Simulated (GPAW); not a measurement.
# Dielectric function and optical constants of AlAs

Wanted: where AlAs starts to absorb, how strongly, and its refractive index.

Calculated with GPAW 26.7.0; DFT, PBE, plane-wave PAW (GPAW data sets), scalar-relativistic, RPA, optical limit.

## (1) Starting point

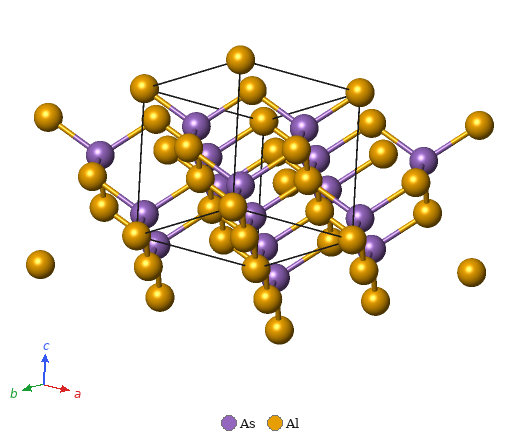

Start, viewed from a free direction; arsenic purple, aluminium orange. 2×2×1 cells are drawn. This picture shows the conventional cell, with its axes. Bonds to atoms that aren't drawn are left out. Some periodic images of atoms are drawn too.

As a file:

```cif
data_structure
_symmetry_space_group_name_H-M 'F-43m'
_symmetry_Int_Tables_number 216
_cell_length_a 5.6608
_cell_length_b 5.6608
_cell_length_c 5.6608
_cell_angle_alpha 90.000
_cell_angle_beta 90.000
_cell_angle_gamma 90.000
_cell_volume 181.40
loop_
_atom_site_label
_atom_site_type_symbol
_atom_site_symmetry_multiplicity
_atom_site_Wyckoff_symbol
_atom_site_fract_x
_atom_site_fract_y
_atom_site_fract_z
_atom_site_occupancy
As1 As 4 c 0.25000 0.25000 0.25000 1
Al1 Al 4 a 0.00000 0.00000 0.00000 1
```

## (2) Dielectric function, RPA

Local fields let the induced charge screen the field inside the cell, which as a rule lowers ε, most along directions where the density is uneven.

The input, df.py:

```python
from gpaw.response.df import DielectricFunction

df = DielectricFunction('full.gpw', frequencies={'type': 'nonlinear', 'domega0': 0.03, 'omega2': 8},
                        ecut=50,
                        eta=0.15,
                        nbands=27,
                        txt='df.txt')
for direction in ['x']:
    df.get_dielectric_function(xc='RPA', direction=direction, filename=f'df_{direction}.csv')
```

Launch:

```console
$ OMP_NUM_THREADS=1 python df.py
```

Numbers of over 12 decimals in the logs are rounded to 6 here.

Log:

```text
Using integrator: PointIntegrator
NonLinearFrequencyDescriptor(from 0.000 to 47.973 eV, 460 points)
Nonperiodic BCs:  [False False False]
Using integrator: PointIntegrator
NonLinearFrequencyDescriptor(from 0.000 to 47.973 eV, 460 points)
Nonperiodic BCs:  [False False False]

Calculating chi0 body with:
    Ground state adapter containing:
    Number of spins: 1
    Number of kpoints: 1331
    Number of irreducible kpoints: 56
    Number of completely occupied states: 4
    Number of partially occupied states: 4

    Linear response parametrization:
    q_c: [0.0, 0.0, 0.0]
    Number of frequency points: 460
    Planewave cutoff: 50.0
    Number of bands: 27
    Number of planewaves: 27
    Broadening (eta): 0.15

Integrating chi0 body.

Symmetries of q_c:
    Direct symmetries (Uq -> q): 24
    Indirect symmetries (TUq -> q): 24
In total 48 allowed symmetries.

56 groups of equivalent kpoints. 95.792637% reduction.

Integral kind: spectral function

Calculating chi0 optical extensions with:
    Ground state adapter containing:
    Number of spins: 1
    Number of kpoints: 1331
    Number of irreducible kpoints: 56
    Number of completely occupied states: 4
    Number of partially occupied states: 4

    Linear response parametrization:
    Number of frequency points: 460
    Planewave cutoff: 50.0
    Number of bands: 27
    Number of planewaves: 27
    Broadening (eta): 0.15
Integrating chi0 head and wings.

Symmetries of q_c:
    Direct symmetries (Uq -> q): 24
    Indirect symmetries (TUq -> q): 24
In total 48 allowed symmetries.

56 groups of equivalent kpoints. 95.792637% reduction.

Integral kind: spectral function wings
```

Run time: 3.6 s. Hardware: 1 thread of Intel Xeon 6975P-C (Granite Rapids), shared host; peak memory 0.22 GiB.

This step gave:

| Item | Value |
| --- | --- |
| electronic dielectric constant ε∞, mean over x, y and z (by symmetry where fewer were run) | 8.812 |
| main peak of Im epsilon, first axis | 4.255 eV |

Values under the direct gap are tails of Lorentzian lines. Table of Im ε, E ∥ x by photon energy; read off at these points:

| photon energy (eV) | Im ε, E ∥ x |
| --- | --- |
| 0.0 | 0 |
| 1.0 | 0.155 |
| 2.0 | 1.02 |
| 3.0 | 7.27 |
| 4.0 | 17.3 |
| 4.2 | 22.4 |
| 5.0 | 14.1 |
| 6.0 | 5.85 |
| 7.0 | 4.80 |
| 8.0 | 3.04 |
| 9.0 | 2.13 |
| 10.0 | 1.77 |
| 11.0 | 1.03 |
| 12.0 | 0.668 |
| 13.0 | 0.439 |

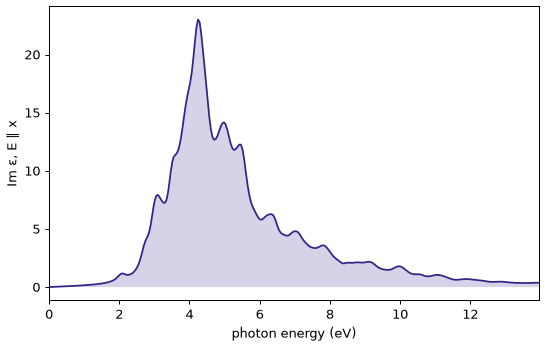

Im ε, E ∥ x against photon energy.

The Re ε, E ∥ x by photon energy:

```
photon energy (eV)  Re ε, E ∥ x
                 0         8.81
                 1         9.28
                 2         11.3
                 3         15.1
                 4         12.5
                 5        -1.24
                 6        -3.84
                 7        -2.75
                 8        -3.01
                 9        -1.72
                10        -1.55
                11        -1.07
                12       -0.802
                13       -0.492
```

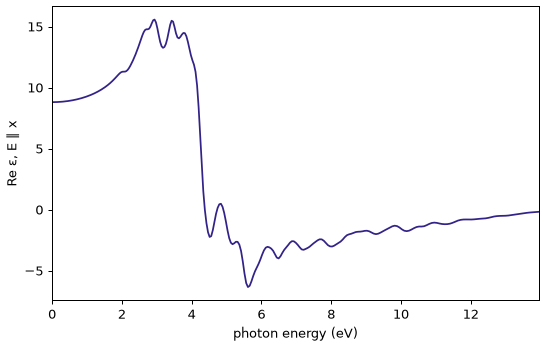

Re ε, E ∥ x against photon energy.

Table of refractive index n and extinction k by photon energy:

```
photon energy (eV)      n       k
                 0   2.97       0
                 1   3.05  0.0254
                 2   3.36   0.151
                 3   3.99   0.911
                 4   4.11    2.11
                 5   2.54    2.77
                 6   1.26    2.33
                 7   1.18    2.03
                 8  0.796    1.91
                 9  0.713    1.49
                10  0.635    1.40
                11  0.457    1.13
                12  0.348   0.960
                13  0.289   0.759
```

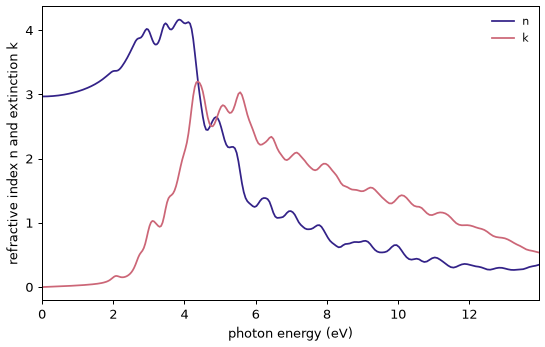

Refractive index n and extinction k against photon energy.

Values under the direct gap are tails of Lorentzian lines. Table of Im ε, E ∥ x by photon energy; read off at these points:

```
photon energy (eV)  without local fields  with local fields
               0.0                     0                  0
               1.0                 0.177              0.155
               2.0                  1.08               1.02
               3.0                  7.99               7.27
               4.0                  21.9               17.3
               4.2                  27.9               22.4
               5.0                  16.7               14.1
               6.0                  6.72               5.85
               7.0                  5.13               4.80
               8.0                  2.71               3.04
               9.0                  2.02               2.13
              10.0                  1.41               1.77
              11.0                 0.862               1.03
              12.0                 0.555              0.668
              13.0                 0.377              0.439
```

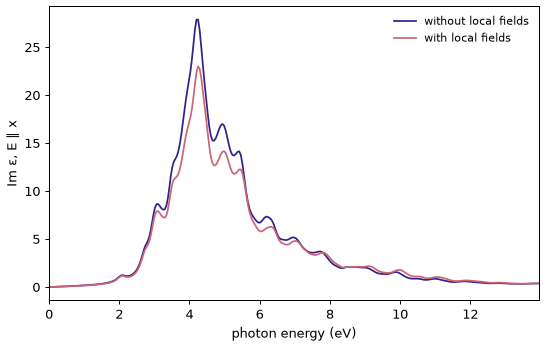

Im ε, E ∥ x, plotted against photon energy.

The reflectivity at normal incidence, E ∥ x has structure finer than the step of the table below, so its rows give means over 1 eV, whole bins alone (the curve runs from 0 to 14.0 eV). Peaks (eV: height): 4.4: 54.1, 5.7: 59.4, 6.5: 53.6, 8.3: 55.2, 10.3: 55.0, 11.5: 57.0, 12.5: 53.7.

The reflectivity at normal incidence, E ∥ x by photon energy; means over each step:

| photon energy (eV) | reflectivity at normal incidence, E ∥ x (%) |
| --- | --- |
| 1 | 25.7 |
| 2 | 29.4 |
| 3 | 36.7 |
| 4 | 47.1 |
| 5 | 49.8 |
| 6 | 53.4 |
| 7 | 49.8 |
| 8 | 51.4 |
| 9 | 47.7 |
| 10 | 48.8 |
| 11 | 51.3 |
| 12 | 51.2 |
| 13 | 48.8 |

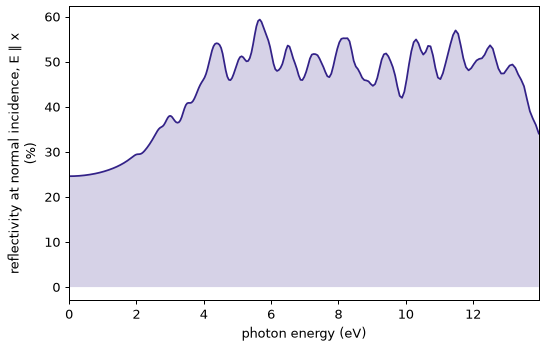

Reflectivity at normal incidence, E ∥ x, plotted against photon energy.

Optical constants at common wavelengths, from n + ik = √ε:

```
wavelength (nm)     n      k  R (%)     1/α
           1550  3.02  0.019   25.2  6.4 µm
           1064  3.08  0.031   26.0  2.7 µm
            633  3.35  0.133   29.3  380 nm
            532  3.51  0.159   31.1  266 nm
            450  3.88  0.520   35.6   69 nm
            308  4.11  2.155   46.5   11 nm
            193  1.27  2.336   52.1  6.6 nm
```

Below the direct gap, k and the depth come from the tails of the Lorentzian lines, not from transitions.

Rows near the edge hang on the gap, which this functional as a rule makes too small, and phonon-assisted absorption is left out.

## (3) Outcome

| Quantity | Value |
| --- | --- |
| electronic dielectric constant ε∞, mean over x, y and z (by symmetry where fewer were run) (RPA) | 8.81 |
| main peak of Im epsilon, first axis | 4.25 eV |

What this shows: At this level (PBE, RPA) AlAs has ε∞ = 8.81 and n = 3.02 at 1550 nm, and Im ε peaks at 4.3 eV. Local fields change the static value along x from 9.86 to 8.81 (-11 %). Distinct maxima of Im ε, read by a parabola through the highest points, lie at 4.25 eV (23) and 4.97 eV (14). Excitons and phonon-assisted transitions are missing; PBE gaps are as a rule too small, which pulls the onset down and ε∞ up. The sum runs over mesh points, so small or evenly spaced maxima can still be ripples of the mesh.

[Machine, clock and banner lines and Python warnings are left out of the logs.]

[Logs are printed without paths, hosts, clocks, repeated set-up lines and the standing remarks that a program may print on its own settings, such as how far it seeks lower states.]

[Hosts, paths, dates, database ids (printed as entryN), source tags and the programs' standing remarks are cut or masked in the printed files.]
